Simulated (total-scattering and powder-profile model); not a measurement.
# Lines and peaks in the powder pattern of CaV₂O₅

CaV₂O₅ (space group Pmmn, No. 59), with a = 3.573 Å, b = 11.333 Å and c = 4.958 Å (computed by DFT). The scan is simulated, not measured: kinematic lines for Cu Kα₁ radiation, an instrument's peak width, crystallites of 40 nm, a background and counting noise; each point is the mean of four steps.

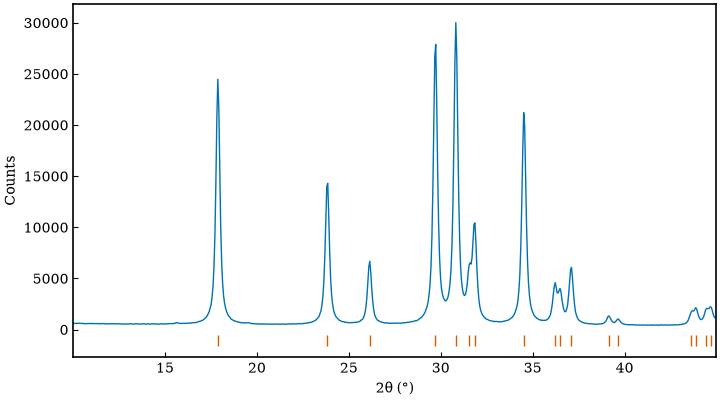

The ticks mark the lines that reach 0.4 % of the strongest. Of the 15 that reach 3 % of the strongest, 13 form maxima of their own and two merge with neighbours. The highest peak, at 30.82°, is (101) with d = 2.899 Å.
